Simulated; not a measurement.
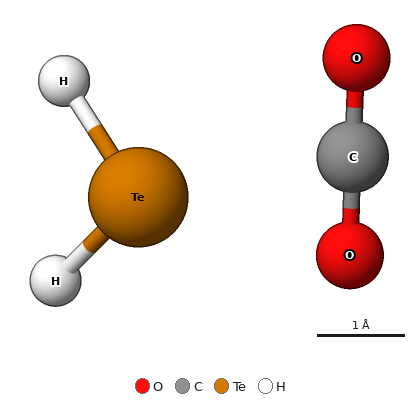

The structure (ball-and-stick view, seen at a tilt). Bond lengths as drawn: C–O 1.16 Å and H–Te 1.66 Å.

**CH2O2Te: single-point calculation**

- system: CH2O2Te
- method: RKS B2PLYP (frozen core)/def2-TZVPPD

The geometry is a complex of two molecules. The geometry comes from this level: PBE0-D4/def2-TZVP.

**Input file**
```yaml
crystal:
  periodic: [false, false, false]
  atoms:
    - {symbol: O, position_ang: [0.756612, 0.968643, -1.891017]}
    - {symbol: C, position_ang: [0.049041, 0.054055, -1.926943]}
    - {symbol: O, position_ang: [-0.661409, -0.857318, -1.982855]}
    - {symbol: Te, position_ang: [0.545608, -0.523520, 1.753708]}
    - {symbol: H, position_ang: [-1.081367, -0.735536, 1.973937]}
    - {symbol: H, position_ang: [0.391516, 1.093478, 2.073169]}
basis:
  gaussian: {orbitals: "def2-TZVPPD.json"}
hamiltonian: {xc: {name: B2PLYP}}
```

Run on 4 threads of Arm Neoverse V2, 23 GiB of memory available, shared host.

Command:
```bash
dft run in.yaml --threads 4 --pin off --events-out ev --progress --plain --max-ram 9574MiB
```

**What the program printed**
```
Functional definition: B2PLYP
  name "B2PLYP"
  cite "Grimme, J. Chem. Phys. 124, 034108 (2006) doi:10.1063/1.2148954"
  cite "Becke, Phys. Rev. A 38, 3098 (1988) doi:10.1103/PhysRevA.38.3098"
  cite "Lee, Yang & Parr, Phys. Rev. B 37, 785 (1988) doi:10.1103/PhysRevB.37.785"
  parameter a = 0.53
  parameter c = 0.27
  exchange = (1 - a)*b88_x + a*exact_x
  correlation = (1 - c)*lyp_c + c*(mp2_os + mp2_ss)
1445 factors; integrals over basis functions are off by at most 8.6e-4 eV
mean field evaluation 1: about -12438.8980 eV, gradient 4.5e1 eV
mean field evaluation 2: about -12438.9914 eV, gradient 4.5e1 eV
mean field evaluation 4: about -12441.9790 eV, gradient 2.7e0 eV
mean field evaluation 8: about -12442.0025 eV, gradient 1.2e-1 eV
mean field evaluation 16: about -12442.0025 eV, gradient 1.1e-4 eV
mean field -12442.00249817 eV, -457.2351583155 hartree, gradient 5.6e-6 eV, S^2 0.000000; 0 other end points of the search recorded, 0 dependent functions left out
7 core orbitals not correlated: weight in the atoms' cores, before any rotation towards them, 1.000 or more for the frozen orbitals, at most 0.000 for the correlated occupied ones
reference -12442.00268401 eV, -457.2351651451 hartree; 17, 17 occupied and 186, 186 virtual orbitals, 1445 factors
second order -35.35616528 eV of doubles, -0.00000000 eV of singles
Total energy: -12451.54884864 eV, -457.5859802245 hartree
```

**Summary**

- outcome: converged
- total energy: −12451.5488 eV
- mean-field energy: −12442.0027 eV
- SCF solution under orbital rotations: stable
- wall time: 3.4 s (CPU time 13 s)
- peak memory: 0.51 GiB
